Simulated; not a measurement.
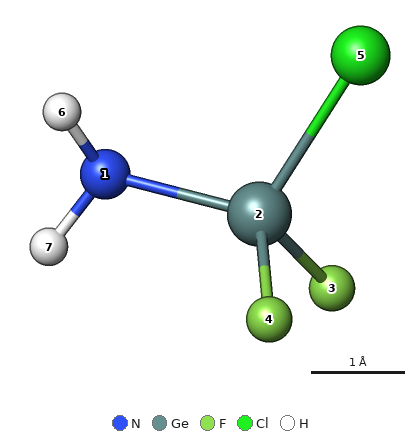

**Figure 1.** The structure (ball-and-stick view, seen at a tilt; atoms are numbered from 1 in the order of the input). Sticks mark near contacts. Bond lengths as drawn: Cl–Ge 2.11 Å, F–Ge 1.71 to 1.72 Å, Ge–N 1.79 Å and H–N 1.01 Å.

**GeNH2ClF2 (charge +1): single-point calculation**

GeNH2ClF2, charge +1, multiplicity 2, computed with ROKS BLYP/aug-pcseg-2.

The geometry comes from this level: PBE0-D4/def2-TZVP.

The input
```yaml
crystal:
  periodic: [false, false, false]
  atoms:
    - {symbol: N, position_ang: [-0.315308, 0.773676, 0.837510]}
    - {symbol: Ge, position_ang: [0.038984, -0.394862, -0.471014]}
    - {symbol: F, position_ang: [-1.378472, -1.287664, -0.815795]}
    - {symbol: F, position_ang: [1.185465, -1.613200, -0.076158]}
    - {symbol: Cl, position_ang: [0.722089, 0.585549, -2.205563]}
    - {symbol: H, position_ang: [0.372800, 1.502616, 0.957699]}
    - {symbol: H, position_ang: [-0.564358, 0.365885, 1.727622]}
basis:
  gaussian: {orbitals: aug-pcseg-2}
total_charge: 1
magnetization: {spin_polarized: false, initial_magnetization: 1}
hamiltonian: {xc: {name: BLYP}}
```

Run on 4 threads of INTEL XEON PLATINUM @ 2.30GHz, 23 GiB of memory available, shared host.

Launch command:
```bash
dft run in.yaml --threads 4 --pin off --events-out ev --progress --plain --max-ram 10444MiB
```

The program's output
```
Functional definition: BLYP
  name "BLYP"
  cite "Becke, Phys. Rev. A 38, 3098 (1988) doi:10.1103/PhysRevA.38.3098"
  cite "Lee, Yang & Parr, Phys. Rev. B 37, 785 (1988) doi:10.1103/PhysRevB.37.785"
  parameter beta = 0.0042
  parameter a = 0.04918
  parameter b = 0.132
  parameter c = 0.2533
  parameter d = 0.349
  exchange = b88_x(beta = beta)
  correlation = lyp_c(a = a, b = b, c = c, d = d)
1452 factors; their error is unknown
mean field evaluation 1: about -75966.4120 eV, gradient 1.3e2 eV
mean field evaluation 2: about -75680.8126 eV, gradient 3.6e2 eV
mean field evaluation 4: about -75970.0798 eV, gradient 1.1e2 eV
mean field evaluation 8: about -75993.5365 eV, gradient 2.6e1 eV
mean field evaluation 16: about -75996.2230 eV, gradient 4.4e0 eV
mean field evaluation 32: about -75996.2577 eV, gradient 1.6e-4 eV
mean field evaluation 64: about -75994.2471 eV, gradient 1.2e1 eV
mean field evaluation 96: about -75995.9663 eV, gradient 1.6e0 eV
mean field evaluation 128: about -75983.3466 eV, gradient 1.9e1 eV
mean field -75996.25767390 eV, -2792.8109574024 hartree, gradient 2.8e-6 eV, S^2 0.750000; 8 other end points of the search recorded, 0 dependent functions left out
reference -75996.25807934 eV, -2792.8109723020 hartree; 38, 37 occupied and 255, 256 virtual orbitals, 1452 factors
Total energy: -75996.25807934 eV, -2792.8109723020 hartree
```

Summary

- outcome: converged
- total energy: −75996.2581 eV
- ⟨S²⟩: 0.750
- SCF solution under orbital rotations: stable
- wall time: 19 s (CPU time 66 s)
- peak memory: 0.91 GiB

Hardware: 4 threads of Intel Xeon Platinum 8581C. The machine was shared, and the program was a development build.
